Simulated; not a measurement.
# Te: what a guessed cell relaxes into

Aim: relax a trial structure of Te and see where it ends.

Method: DFT PBE+D3(BJ), scalar-relativistic, plane waves, PAW.

### 1 The system as given

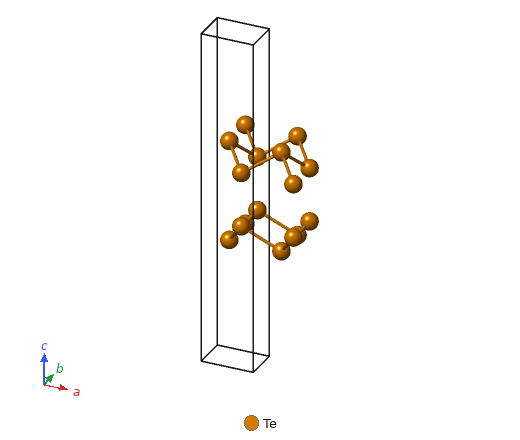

The starting structure, seen slightly off an axis (tellurium orange). 2×2×1 cells are drawn.

As a file:

```cif
data_structure
_symmetry_space_group_name_H-M 'P-6m2'
_symmetry_Int_Tables_number 187
_cell_length_a 4.4514
_cell_length_b 4.4514
_cell_length_c 21.0000
_cell_angle_alpha 90.000
_cell_angle_beta 90.000
_cell_angle_gamma 120.000
_cell_volume 360.37
loop_
_atom_site_label
_atom_site_type_symbol
_atom_site_symmetry_multiplicity
_atom_site_Wyckoff_symbol
_atom_site_fract_x
_atom_site_fract_y
_atom_site_fract_z
_atom_site_occupancy
Te1 Te 2 i 0.66667 0.33333 0.41857 1
Te2 Te 2 h 0.33333 0.66667 0.34890 1
```

The cell is invented: sheets of the P type as a bilayer. The dimensions are guesses.

Only a and b are periodic; c spans vacuum, so the box's volume, pressure and space group aren't properties of the sheet.

### 2 A first look at the guess

input.yaml

```yaml
crystal:
  lattice:
    - [4.4514028, 0.0, 0.0]
    - [-2.2257014, 3.85502871, 0.0]
    - [0.0, 0.0, 21.0]
  atoms:
    - { symbol: Te, position: [0.66666667, 0.33333333, 0.41857143] }
    - { symbol: Te, position: [0.33333333, 0.66666667, 0.34889888] }
    - { symbol: Te, position: [0.66666667, 0.33333333, 0.58142857] }
    - { symbol: Te, position: [0.33333333, 0.66666667, 0.65110112] }
  periodic: [true, true, false]
basis:
  ecutwfc: 420
kpoints:
  mp_grid: { grid: [6, 6, 1] }
hamiltonian:
  xc: pbe
  dispersion: d3bj
scf:
  occupations: { method: gaussian, width: 0.1 }
  lower_state_search: "off"
output:
  forces: true
  stress: true
  eigenvalues: true
```

Command:

```sh
$ dft run input.yaml --threads 1 --pin off --max-ram 2560MiB --backend cpu --events-out ev --progress --plain --runs-dir out
```

The program printed (excerpt; [...] marks lines left out):

```text
[...]
SCF converged after 7 iterations
Free energy (F): -27918.492192 eV
[...]
E sigma→0 (E₀):  -27918.478661 eV
Entropy (-TS):   -0.027062 eV (-6.765 meV/atom)
Fermi energy:    -4.267929 eV
[...]
--- Forces (eV/Å), atoms counted from 1 ---
  atom   1  Te     0.00000000    -0.00000000    -0.28706737
  atom   2  Te     0.00000000     0.00000000     0.27859737
  atom   3  Te     0.00000000    -0.00000000     0.28706737
  atom   4  Te     0.00000000     0.00000000    -0.27859737
[...]
--- 2D stress c σ (N/m, compression-positive) ---
        1.194640       0.000000       0.000000
        0.000000       1.194640       0.000000
        0.000000       0.000000       0.000000
  P = ½ c Tr σ = 1.1946 N/m
--- Band table (eV; the first three rows and the last of 7) ---
[...]
  ° read free of the cell's end (the report's vacuum.weakly_bound_levels)
```

Run time: 36 s. Hardware: 1 thread of Intel Xeon at 2.50GHz (Skylake/Cascade Lake), shared host; peak memory 0.62 GiB.

From the probe: largest force 0.29 eV/Å, gap on this mesh none (metal). A cheap, loose relaxation comes first.

### 3 A loose first relaxation

Changes to input.yaml since step 2:

```diff
@@ -25 +25,6 @@
   eigenvalues: true
+relax:
+  adjacent_minimum: "off"
+  f_tol: 0.04
+  max_steps: 70
+  cell: { stress_2d_tol: 0.16 }
```

Command:

```sh
$ dft run input.yaml --threads 1 --pin off --max-ram 2560MiB --backend cpu --events-out ev --progress --plain --runs-dir out
```

The program printed:

```text
Warning: crystal.periodic: the lattice vector that does not repeat stood 0.000° off the slab's normal, 21.000 Å along it as the deck builds it. The run solves the slab on a vector along the normal, 36.492 Å long, with every atom where it was (on the deck's vector they left 14.65 Å outside them, and the widest stretch free of ions among them is 3.42 Å). A fractional position that the run reports is one of the run's cell, which starts as this one, and not of the deck's: it goes into a deck with that cell's vectors. The slab on that cell runs as it stands in a deck that lists each atom with its symbol and moment, types crystal.periodic and leaves out crystal.checkpoint, crystal.saddle_side, crystal.structure_sha256, crystal.space_group, crystal.setting, crystal.reduce_to_primitive, crystal.supercell, crystal.defects and each atom's wyckoff. Where those keys changed the vectors of the plane, lay the indices of each lattice_plane and lattice_line anew on these rows. Along the normal they count this vector already. An outside_sphere can name other atoms there (type this run's as sites). In the order of the run's atom list the slab is: crystal.lattice: [[4.4514028, 0.0, 0.0], [-2.2257014, 3.85502871, 0.0], [0.0, -0.0, 36.49249408]]; position: [0.6666666699999999, 0.33333333, 0.24087145183144465]; position: [0.33333333, 0.66666667, 0.20077763015971967]; position: [0.6666666699999999, 0.33333333, 0.3345893526277719]; position: [0.33333333, 0.66666667, 0.3746831742994969];
Warning: the atoms were moved onto the symmetric positions of the space group found under crystal.symmetry.tolerance 1.0e-5 (fractional; no operation is sought that the atoms, as they stand in a round, miss by more than twice it, and no atom is moved by as much as it), and the run uses the moved positions. Before a round's move an operation carried an atom to 4.45e-8 Å from where it should land, the largest such distance. Atom 0 (counting from 0) moved farthest, by 2.57e-8 Å; the longest move in fractions of the cell, of whichever atom, is 4.7e-4 of the tolerance, in 1 round. To run the atoms as typed, lower crystal.symmetry.tolerance until the operations that they miss are no longer found, or set crystal.symmetry.detect: false (a key that needs symmetry detection or time reversal refuses this as the deck is read). The cell that the run holds for the slab and the positions used, fractions of it, in the order of the run's atom list, to be typed as slab_cell_height_set says: crystal.lattice: [[4.45140326345226, 0.0, 0.0], [-2.22570163172613, 3.8550283086386115, 0.0], [0.0, 0.0, 36.49249408]]; position: [0.6666666666666666, 0.3333333333333333, 0.24087145183144465]; position: [0.33333333333333326, 0.6666666666666666, 0.20077763015971967]; position: [0.6666666666666666, 0.3333333333333333, 0.3345893526277719]; position: [0.33333333333333326, 0.6666666666666666, 0.3746831742994969]; The lattice was moved too: crystal.lattice misses the space group found at crystal.symmetry.tolerance 1.0e-5 in a digit that the deck types, which is why this is a warning: making the lattice exact moves one of its numbers by a whole unit of that number's last typed decimal, or more. The operation that it misses by the most changes a squared length by the fraction 3.61e-7. The run uses the lattice that is a stretch of the typed one, with no rotation, onto the one that keeps every operation to a double's rounding (on a very oblique basis the stretch itself rounds by more); the deck's lattice vector that moved farthest moved by 4.63e-7 Å. To run the lattice as typed, set crystal.symmetry.tolerance under 3.60e-7, the least fraction by which an operation that the lattice misses changes a squared length (the same key also sets how far an atom may lie from its image, so lowering it can lose operations that the atoms keep only within it), or set crystal.symmetry.detect: false, as for the atoms. crystal.lattice made exact, in Å and degrees: [[4.45140326345226, 0.0, 0.0], [-2.22570163172613, 3.8550283086386115, 0.0], [0.0, 0.0, 36.49249408]]. It is of the cell that the run set for the slab: pasted over the deck's crystal.lattice together with the atoms' positions on it (this notice's atoms.positions_frac where the atoms moved, else slab_cell_height_set's deck.positions_frac) it runs the same cell (given as lengths and angles, that cell in the form's own orientation, a rigid turn of the misfit's size from the one run here, for which a checkpoint.post_process_only pass over this run's state can be refused: where this run relaxes nothing, give such a pass this deck's own crystal.lattice, as typed; behind a relaxation, as crystal.lattice, the state's own cell, identity.cell in its checkpoint.json), and a matrix so pasted ends this notice, except on a very skew basis of the lattice, where the rounding of the pasted numbers themselves can read as a misfit: the cell is then moved again, and that move is told again. The lattice as run is in this notice's lattice.as_run_ang field (Run.prep()["deck_notices"] in Python, the deck_notice line of an events file, deck_notices of dft run --dry-run=json, or deck_notices in record.json in the deck's checkpoint.write directory).
Warning: RAYON_NUM_THREADS=1 ignored (pool sized by the plan → 1); use --threads N
crystal.periodic: the lattice vector that does not repeat stood 0.000° off the slab's normal, 21.000 Å along it as the deck builds it. The run solves the slab on a vector along the normal, 36.492 Å long, with every atom where it was (on the deck's vector they left 14.65 Å outside them, and the widest stretch free of ions among them is 3.42 Å). A fractional position that the run reports is one of the run's cell, which starts as this one, and not of the deck's: it goes into a deck with that cell's vectors. The slab on that cell runs as it stands in a deck that lists each atom with its symbol and moment, types crystal.periodic and leaves out crystal.checkpoint, crystal.saddle_side, crystal.structure_sha256, crystal.space_group, crystal.setting, crystal.reduce_to_primitive, crystal.supercell, crystal.defects and each atom's wyckoff. Where those keys changed the vectors of the plane, lay the indices of each lattice_plane and lattice_line anew on these rows. Along the normal they count this vector already. An outside_sphere can name other atoms there (type this run's as sites). In the order of the run's atom list the slab is: crystal.lattice: [[4.4514028, 0.0, 0.0], [-2.2257014, 3.85502871, 0.0], [0.0, -0.0, 36.49249408]]; position: [0.6666666699999999, 0.33333333, 0.24087145183144465]; position: [0.33333333, 0.66666667, 0.20077763015971967]; position: [0.6666666699999999, 0.33333333, 0.3345893526277719]; position: [0.33333333, 0.66666667, 0.3746831742994969];
Engine: dft, x86_64-unknown-linux-gnu
Pseudopotentials: kind: paw
Pseudopotential: Te, paw, valence charge 16, recommended cutoff 420 eV (normal), Te.paw
Functional definition: PBE
  parameter kappa = 0.804
  parameter beta = 0.06672455060314922
  exchange = pbe_x(kappa = kappa, mu = beta*pi^2/3)
  correlation = pbe_c(beta = beta)
Crystal: 4 atoms, lattice volume = 626.222 Å³
Basis set: ecut = 420 eV, 12271 PW (Γ), exchange–correlation on 60×60×500 points (8 copies of the dense FFT grid, shifted against one another)
Bands: 39, of which v1, the nominal top of the filled ones, is band 32 counted from 1 (31 counted from 0)
Symmetry: 12 space group operations
Space group: P-6m2 (ITA 187), of the structure as read, at distance tolerance 8.6e-5 Å
k-points: 7 of 36 (time reversal used)
Non-local potential: Te, projectors of the file, l = 0: 2, l = 1: 2, l = 2: 2, l = 3: 2
PAW form: soft (Blöchl's): semilocal exchange-correlation on the pseudo side does not see the compensation charge
PAW one-centre angular grid: Te, 590 points (default); XC on 64 Gauss nodes
Initial density: superposition of atomic densities (neutral atoms: chi_scale 0, normalization atom), corrected by the library's trained network
Initial wavefunctions: pseudopotential atomic-orbital guess
Functional: x = pbe(κ = 0.804, μ = 0.2195149727645171), c = pbe(β = 0.06672455060314922)
SCF iter   1: F=—  HF=-27918.490666 eV  |F-HF|=—  |Δ(HF+E_count)|=         —  Δρ=8.11e-4  dr2=4.46e-2  ethr=1.77e-3  ⟨swp⟩=14.3  Hψ=1647  notcnv=0
preconditioner: auto → LDOS  [insulator: Δε(μ)=0.221 eV  Ē_g=8.155 eV  σ=0.100 eV  W_gap=0.55  n_scr=86 (ndim 8)  ℏωp=7.3 eV  f_vac=0.716  D(μ)=5.55/eV (n_scr^D=14)  ε∞_Penn≈1.8  β→1.0]
SCF iter   2: F=—  HF=-27918.492467 eV  |F-HF|=—  |Δ(HF+E_count)|=   1.80e-3  Δρ=4.84e-4  dr2=4.20e-3  ethr=6.97e-5  ⟨swp⟩=2.7  Hψ=508  notcnv=0  defer=7
SCF iter   3: F=—  HF=-27918.492818 eV  |F-HF|=—  |Δ(HF+E_count)|=   3.51e-4  Δρ=4.90e-4  dr2=3.63e-3  ethr=6.56e-6  ⟨swp⟩=3.4  Hψ=599  notcnv=0  defer=7
SCF iter   4: F=—  HF=-27918.492129 eV  |F-HF|=—  |Δ(HF+E_count)|=   6.89e-4  Δρ=7.57e-5  dr2=8.16e-5  ethr=5.68e-6  ⟨swp⟩=2.0  Hψ=427  notcnv=0  defer=7
SCF iter   5: F=—  HF=-27918.492189 eV  |F-HF|=—  |Δ(HF+E_count)|=   5.91e-5  Δρ=2.30e-5  dr2=8.12e-6  ethr=1.27e-7  ⟨swp⟩=3.3  Hψ=507  notcnv=0  defer=7
SCF iter   6: F=—  HF=-27918.492191 eV  |F-HF|=—  |Δ(HF+E_count)|=   2.84e-6  Δρ=9.96e-6  dr2=8.58e-7  ethr=1.27e-8  ⟨swp⟩=2.7  Hψ=512  notcnv=0  defer=7
iter 7 did not close the SCF: its close was put off until two iterations running show no level that it waits for move by more than its bar (scf_convergence_deferred on its scf_iter line)
SCF iter   7: F=-27918.492192 eV  HF=-27918.492192 eV  |F-HF|=1.40e-7  |Δ(HF+E_count)|=   2.43e-7  Δρ=2.79e-6  dr2=6.22e-8  ethr=1.56e-10  ⟨swp⟩=20.0  Hψ=1674  notcnv=0
SCF iter   8: F=-27918.492192 eV  HF=-27918.492192 eV  |F-HF|=3.27e-8  |Δ(HF+E_count)|=   1.38e-7  Δρ=7.26e-7  dr2=4.19e-9  ethr=9.71e-11  ⟨swp⟩=6.3  Hψ=1060  notcnv=0
SCF 1 converged in 8 iterations: F = -27918.492192 eV  dr2 = 4.19e-9
relax step   1: F+E_penalty+E_count = -27918.49219176 eV  Δ(F+E_penalty+E_count) = +0.000e0 eV  max|allowed force component| = 2.871e-1 eV/Å  Δτ_max = 0.0000 Å  P = +1.195 N/m  Ω = 626.222 Å³  fix = [c, alpha, beta]  reactions: c +0.000 N/m  (8 SCF iters, dr2 threshold 1.00e-7 eV, accepted)
[... from here on, the SCF cycles and remarks between the steps are left out ...]
relax step   2: F+E_penalty+E_count = -27918.73777875 eV  Δ(F+E_penalty+E_count) = -2.456e-1 eV  max|allowed force component| = 6.208e-1 eV/Å  Δτ_max = 0.1725 Å  P = +2.402 N/m  Ω = 656.432 Å³  energy of the carried Pulay correction = -9.980e-4 eV  fix = [c, alpha, beta]  reactions: c +0.000 N/m  (6 SCF iters, dr2 threshold 4.00e-7 eV, accepted)
relax step   3: F+E_penalty+E_count = -27919.28076517 eV  Δ(F+E_penalty+E_count) = -5.430e-1 eV  max|allowed force component| = 3.020e-1 eV/Å  Δτ_max = 0.1948 Å  P = +3.506 N/m  Ω = 695.269 Å³  energy of the carried Pulay correction = -2.214e-3 eV  fix = [c, alpha, beta]  reactions: c +0.000 N/m  (7 SCF iters, dr2 threshold 4.00e-7 eV, accepted)
relax step   4: F+E_penalty+E_count = -27919.43668465 eV  Δ(F+E_penalty+E_count) = -1.559e-1 eV  max|allowed force component| = 4.785e-1 eV/Å  Δτ_max = 0.1995 Å  P = +0.832 N/m  Ω = 762.819 Å³  energy of the carried Pulay correction = -4.169e-3 eV  fix = [c, alpha, beta]  reactions: c +0.000 N/m  (7 SCF iters, dr2 threshold 4.00e-7 eV, accepted)
relax step   5: F+E_penalty+E_count = -27919.49891232 eV  Δ(F+E_penalty+E_count) = -6.223e-2 eV  max|allowed force component| = 3.826e-2 eV/Å  Δτ_max = 0.1729 Å  P = -0.324 N/m  Ω = 761.621 Å³  energy of the carried Pulay correction = -4.136e-3 eV  fix = [c, alpha, beta]  reactions: c -0.000 N/m  (7 SCF iters, dr2 threshold 4.00e-7 eV, accepted)
relax step   6: F+E_penalty+E_count = -27919.50119079 eV  Δ(F+E_penalty+E_count) = -2.278e-3 eV  max|allowed force component| = 2.168e-2 eV/Å  Δτ_max = 0.0664 Å  P = -0.041 N/m  Ω = 758.203 Å³  energy of the carried Pulay correction = -4.041e-3 eV  fix = [c, alpha, beta]  reactions: c -0.000 N/m  (6 SCF iters, dr2 threshold 9.79e-8 eV, accepted)
relax step   7: F+E_penalty+E_count = -27919.50640233 eV  Δ(F+E_penalty+E_count) = -5.212e-3 eV  max|allowed force component| = 2.184e-2 eV/Å  Δτ_max = 0.0000 Å  P = +0.007 N/m  Ω = 758.203 Å³  fix = [c, alpha, beta]  reactions: c +0.000 N/m  stress off target by 7.44e-3 N/m on what of the cell is left free  SCF on the basis re-selected at this cell (its energy is not comparable with the rows above)  (7 SCF iters)
basis re-selected at this cell: Δ(F+E_penalty+E_count) = -5.212e-3 eV, ΔP = +0.049 N/m vs the last step (what re-selecting the basis moved, of the pressure what is left beyond the Pulay correction that the steps carried, after the strain that the cell walked since its last selection, with what the two solves' SCF thresholds leave and, on support functions, any second-order correction that the steps lacked; it is no measure of the basis error at this ecutwfc). The dense FFT grid was sized anew with the basis: this SCF ran on 36×36×250 points, the steps before it on 30×30×250, so part of this shift can come from that change (see relax.cell in the input reference). This SCF's stress stands 7.44e-3 N/m from its target on what of the cell is left free (relax.cell.stress_2d_tol is 1.60e-1 N/m) and its largest allowed force component is 2.18e-2 eV/Å (relax.f_tol is 4.00e-2 eV/Å): within both
SCF converged after 7 iterations
Free energy (F): -27919.506402 eV
Harris-Foulkes:  -27919.506402 eV  (|F-HF|=3.86e-10)
Internal energy: -27919.495048 eV  (E = F + TS)
E sigma→0 (E₀):  -27919.500725 eV
Entropy (-TS):   -0.011355 eV (-2.839 meV/atom)
Fermi energy:    -4.540512 eV
--- Per-component energies (eV) ---
  E_band       = -1922.064224
  E_kinetic    = 718.550102
  E_local      = -119120.310145  (includes V_loc(G=0)·N_el)
  E_nonlocal   = -1241.756697
  E_hartree    = 59825.349244
  E_xc         = -494.374784
  E_vxc        = -412.261134  (∫ρ·V_xc dr)
  E_paw        = -18647.490985  (= ΣΔE_a)
  E_vpaw       = -1516.984479  (= ΣTr[D̂ρ^β])
  E_aug_tail   = -0.000731  (compensation charges beyond the density's cutoff)
  E_ewald      = 51041.384014
  E_disp       = -0.845065  (pairwise vdW)
  E_smearing   = -0.011355  (= −TS)
  E_closure    = 0.000000  (closes the sum)
  Σ components = -27919.506402   (vs F -27919.506402, Δ=0.00e0)
--- Forces (eV/Å), atoms counted from 1 ---
  atom   1  Te     0.00000000    -0.00000000    -0.02183659
  atom   2  Te     0.00000000     0.00000000     0.01080721
  atom   3  Te     0.00000000    -0.00000000     0.02183659
  atom   4  Te     0.00000000     0.00000000    -0.01080721
  max |Σ_I F_I| component: 1.85e-17 eV/Å
--- 2D stress c σ (N/m, compression-positive) ---
        0.007443      -0.000000       0.000000
       -0.000000       0.007443      -0.000000
        0.000000      -0.000000       0.000000
  P = ½ c Tr σ = 0.0074 N/m
--- Band table (eV; the first three rows and the last of 7) ---
  k-point 0: bands = ["-42.0802", "-42.0802", "-42.0801", "-42.0801", "-42.0350", "-42.0350", "-42.0350", "-42.0350", "-41.8799", "-41.8799", "-41.8795", "-41.8795", "-41.8515", "-41.8515", "-41.8515", "-41.8515", "-41.8325", "-41.8308", "-41.7886", "-41.7884", "-17.7353", "-17.6667", "-13.4505", "-13.2840", "-8.4302", "-8.4302", "-8.3696", "-8.3696", "-7.6879", "-7.0973", "-5.3280", "-4.7069", "-4.7069", "-4.5827", "-4.5827", "-4.4440", "-0.9932 (-0.9933°)", "-0.6150", "0.0636"]
[... 3 lines left out ...]
  ° read free of the cell's end (the report's vacuum.weakly_bound_levels)
--- Relaxed structure (6 steps of the walk, 6 accepted, 1 SCFs on fresh bases) ---
  F+E_penalty+E_count = -27919.50640233 eV   max|allowed force component| = 2.184e-2 eV/Å   (the final SCF, on the basis selected at the relaxed cell)
  cell:  # Å, volume = 758.2028 Å³
    - [4.898076982247996, -8.016498702260335e-34, -9.400820308576061e-81]
    - [-2.449038491123998, 4.241859096318586, 2.468248825318587e-80]
    - [-7.706769284969206e-80, 1.8915447782733397e-79, 36.49249408]
  atoms:
    - { symbol: Te, position: [0.6666666666666666, 0.33333333333333326, 0.23323704358270989] }
    - { symbol: Te, position: [0.3333333333333332, 0.6666666666666665, 0.21171587378919232] }
    - { symbol: Te, position: [0.6666666666666666, 0.33333333333333326, 0.34222376087650663] }
    - { symbol: Te, position: [0.3333333333333332, 0.6666666666666665, 0.36374493067002417] }
```

Wall time 5.3 min (1 thread of Intel Xeon at 2.50GHz (Skylake/Cascade Lake), shared host); peak memory 0.77 GiB.

Relaxation path:

```csv
step,energy from step 1 (eV/cell),largest force component (eV/Å),area (Å²)
1,0.0000,0.2871,17.160
2,-0.2456,0.6208,17.988
3,-0.7886,0.3020,19.052
4,-0.9445,0.4785,20.903
5,-1.0067,0.0383,20.871
6,-1.0090,0.0217,20.777
7,-1.0142,0.0218,20.777
```

Step 1 is the start. The plane-wave basis is chosen anew at step 7, where the geometry repeats and the energy can jump. The program itself set the box along c to 36.5 Å, to cut off the images.

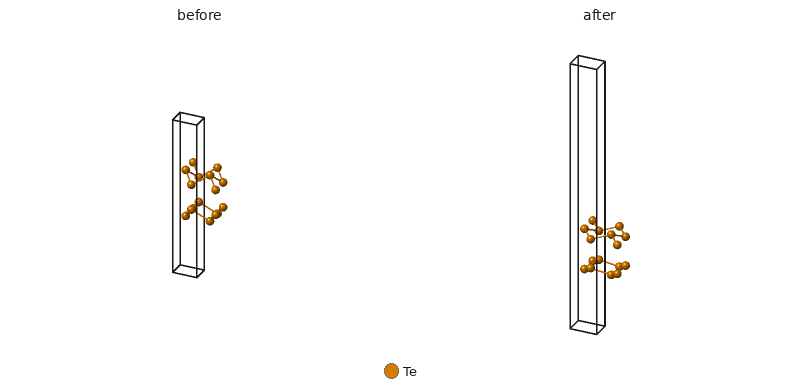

The sheet before (left) and after (right) the relaxation, at one scale.

```csv
,before,after
a (Å),4.451,4.898
b (Å),4.451,4.898
γ (°),120.0,120.0
area (Å²/atom),4.29,5.19
thickness between outermost nuclei (Å),6.35,5.55
shortest distance (Å),2.957,2.935
layer group,p-6m2 (No. 78),p-6m2 (No. 78)
```

(Part 1 of 2 ends here.)
